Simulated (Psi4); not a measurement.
# PH3 (phosphine): revPBE/aug-cc-pVTZ

Aim: the vertical singlet–triplet gap of PH3 (phosphine) at revPBE/aug-cc-pVTZ, from 2 runs. 

The calculation is run with Psi4 1.11.

**What was measured.**

From NIST CCCBDB, for the gas: dipole moment 0.58 D.

The results are compared with them further down.

**1. Starting point**

PH3: 4 atoms, total charge 0, spin state singlet. SMILES: `P`. The shape is that of a PBE0-D4/def2-TZVP optimisation.

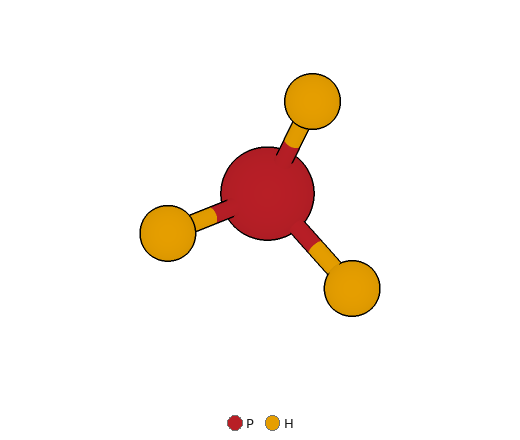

Viewed from a chosen angle; phosphorus red, hydrogen amber.

**2. Energy and forces at revPBE/aug-cc-pVTZ**

h3p_ase.py reads:

```python
import numpy as np
from ase.calculators.psi4 import Psi4
from ase import Atoms

a = Atoms(['P', 'H', 'H', 'H'], positions=[
    [0.346000, -0.326500, -0.332800],
    [0.630900, -0.034000, 1.027000],
    [-1.005500, -0.663000, -0.057200],
    [0.028700, 1.023500, -0.636900],
])
calc = Psi4(atoms=a, method='revpbe', basis='aug-cc-pVTZ', memory='1600MB', num_threads=1, charge=0, multiplicity=1, label='calc', reference='rks')
calc.psi4.set_options({'puream': True, 'e_convergence': 1e-09, 'd_convergence': 1e-08, 'scf_type': 'pk', 'dft_radial_points': 99, 'dft_spherical_points': 590})
a.calc = calc

forces = a.get_forces()
print(f'energy: {a.get_potential_energy():.6f} eV')
print('forces / eV A^-1')
print(np.round(forces, 5))
```

On the command line:

```bash
$ python h3p_ase.py
```

calc.dat:

```text
[...]
  Running in c1 symmetry.
[...]
  Nuclear repulsion =   17.542621841641523
[...]
  Multiplicity = 1
[...]
  Nalpha       = 9
  Nbeta        = 9
[...]
    Number of basis functions: 119
[...]
   @RKS iter   1:  -343.01084783967752   -1.89651e-01   3.30756e-03 ADIIS/DIIS
[...]
   @RKS iter   9:  -343.09073640180497   -3.12639e-12   8.04452e-09 DIIS
[...]
    Orbital Energies [Eh]
    ---------------------
    Doubly Occupied:
       1A    -76.343260     2A     -6.313931     3A     -4.525932
       4A     -4.525932     5A     -4.521317     6A     -0.587170
       7A     -0.345744     8A     -0.345712     9A     -0.246301
[...]
  @RKS Final Energy:  -343.09073640180497
   => Energetics <=
    Nuclear Repulsion Energy =             17.5426218416415232
    One-Electron Energy =                -508.4795237985980521
    Two-Electron Energy =                 172.0840190830467975
    DFT Exchange-Correlation Energy =     -24.2378535278952754
    Empirical Dispersion Energy =           0.0000000000000000
    VV10 Nonlocal Energy =                  0.0000000000000000
    Total Energy =                       -343.0907364018049748
[...]
 Multipole Moments:
 ------------------------------------------------------------------------------------
     Multipole            Electronic (a.u.)      Nuclear  (a.u.)        Total (a.u.)
 ------------------------------------------------------------------------------------
 L = 1.  Multiply by 2.5417464519 to convert [e a0] to [Debye]
 Dipole X            :          1.0726304           -1.2197313           -0.1471009
 Dipole Y            :         -1.0122228            1.1510724            0.1388496
 Dipole Z            :         -1.0319265            1.1733711            0.1414446
 Magnitude           :                                                    0.2468288
[...]
  -Total Gradient:
     Atom            X                  Y                   Z
    ------   -----------------  -----------------  -----------------
       1       -0.006011501609     0.005684420390     0.005760010682
       2       -0.000875372744    -0.001341595011    -0.005441852605
       3        0.005429354492     0.001074280602    -0.001268864358
       4        0.001457521469    -0.005417045802     0.000950720513
[...]
```

The script printed:

```text
energy: -9335.974470 eV
forces / eV A^-1
[[ 0.30912 -0.2923  -0.29619]
 [ 0.04501  0.06899  0.27983]
 [-0.27919 -0.05524  0.06525]
 [-0.07495  0.27856 -0.04889]]
```

Run time: 42 s. Hardware: 1 thread of Intel Xeon Platinum 8259CL at 2.50GHz (Skylake/Cascade Lake), shared host; peak memory 0.94 GiB.

**3. The triplet at the same level**

h3p.xyz reads:

```xyz
4
H3P
P      0.346000    -0.326500    -0.332800
H      0.630900    -0.034000     1.027000
H     -1.005500    -0.663000    -0.057200
H      0.028700     1.023500    -0.636900
```

h3p_ase.py reads:

```python
import numpy as np
from ase.calculators.psi4 import Psi4
from ase.io import read

mol = read('h3p.xyz')
calc = Psi4(atoms=mol, method='revpbe', basis='aug-cc-pVTZ', memory='1600MB', num_threads=1, charge=0, multiplicity=3, label='h3p', reference='uks')
calc.psi4.set_options({'puream': True, 'e_convergence': 1e-09, 'd_convergence': 1e-08, 'scf_type': 'pk', 'dft_radial_points': 99, 'dft_spherical_points': 590, 'maxiter': 100})
mol.calc = calc

forces = mol.get_forces()
print(f'energy: {mol.get_potential_energy():.6f} eV')
print('forces / eV A^-1')
print(np.round(forces, 5))
```

On the command line:

```bash
$ python h3p_ase.py
```

h3p.dat:

```text
[...]
  Running in c1 symmetry.
[...]
  Nuclear repulsion =   17.542621841641523
[...]
  Multiplicity = 3
[...]
  Nalpha       = 10
  Nbeta        = 8
[...]
    Number of basis functions: 119
[...]
   @UKS iter   1:  -342.80436628099596    1.68304e-02   3.01512e-03 ADIIS/DIIS
[...]
   @UKS iter  18:  -342.88066608956018   -1.14255e-11   4.31993e-09 DIIS
[...]
   @S^2 Observed:                2.005828884E+00
[...]
    Orbital Energies [Eh]
    ---------------------
    Alpha Occupied:
       1A    -76.417390     2A     -6.380891     3A     -4.598192
       4A     -4.591922     5A     -4.588219     6A     -0.633381
       7A     -0.379163     8A     -0.375124     9A     -0.330720
      10A     -0.059994
    Alpha Virtual:
      11A     -0.051080    12A     -0.042401    13A      0.002612
      14A      0.005863    15A      0.012615    16A      0.050061
      17A      0.054348    18A      0.060391    19A      0.063728
      20A      0.064941    21A      0.070771    22A      0.164883
      23A      0.166285    24A      0.170874    25A      0.199235
[...]
  @UKS Final Energy:  -342.88066608956018
   => Energetics <=
    Nuclear Repulsion Energy =             17.5426218416415232
    One-Electron Energy =                -507.3659094791097459
    Two-Electron Energy =                 171.1674722805553301
    DFT Exchange-Correlation Energy =     -24.2248507326472762
    Empirical Dispersion Energy =           0.0000000000000000
    VV10 Nonlocal Energy =                  0.0000000000000000
    Total Energy =                       -342.8806660895601794
[...]
 Multipole Moments:
 ------------------------------------------------------------------------------------
     Multipole            Electronic (a.u.)      Nuclear  (a.u.)        Total (a.u.)
 ------------------------------------------------------------------------------------
 L = 1.  Multiply by 2.5417464519 to convert [e a0] to [Debye]
 Dipole X            :          1.1513752           -1.2197313           -0.0683561
 Dipole Y            :         -1.1072294            1.1510724            0.0438430
 Dipole Z            :         -1.0954889            1.1733711            0.0778822
 Magnitude           :                                                    0.1125185
[...]
  -Total Gradient:
     Atom            X                  Y                   Z
    ------   -----------------  -----------------  -----------------
       1       -0.007913512359    -0.032286344864     0.030835452178
       2       -0.010264622251     0.007918655356    -0.038035384463
       3        0.030514188413     0.023639649012    -0.010949620859
       4       -0.012336028116     0.000728204360     0.018149434893
[...]
```

The script printed:

```text
energy: -9330.258165 eV
forces / eV A^-1
[[ 0.40693  1.66023 -1.58562]
 [ 0.52783 -0.40719  1.95586]
 [-1.5691  -1.2156   0.56305]
 [ 0.63434 -0.03745 -0.93328]]
```

Run time: 78 s. Hardware: 1 thread of Intel Xeon Platinum 8259CL at 2.50GHz (Skylake/Cascade Lake), shared host; peak memory 0.94 GiB.

**4. Results**

At revPBE/aug-cc-pVTZ:

```
                                        quantity          value
                           singlet: total energy  -343.09074 Eh
                          singlet: dipole moment         0.63 D
                            singlet: HOMO energy       -6.70 eV
                            singlet: LUMO energy       -0.69 eV
                          singlet: HOMO–LUMO gap        6.01 eV
               singlet: largest force on an atom     0.518 eV/Å
                           triplet: total energy  -342.88067 Eh
                          triplet: dipole moment         0.29 D
     triplet: HOMO energy (highest over α and β)       -1.63 eV
                                   triplet: ⟨S²⟩          2.006
               triplet: largest force on an atom     2.332 eV/Å
vertical energy of the triplet above the singlet       5.716 eV
```

In words: At this shape the triplet lies 5.72 eV (552 kJ/mol) above the singlet. The largest force (singlet) is 0.52 eV/Å: the shape isn't a stationary point for this species at this level. At revPBE/aug-cc-pVTZ: The measured dipole moment is 0.58 D (NIST CCCBDB); the computed value is 0.05 D (8 %) too high.
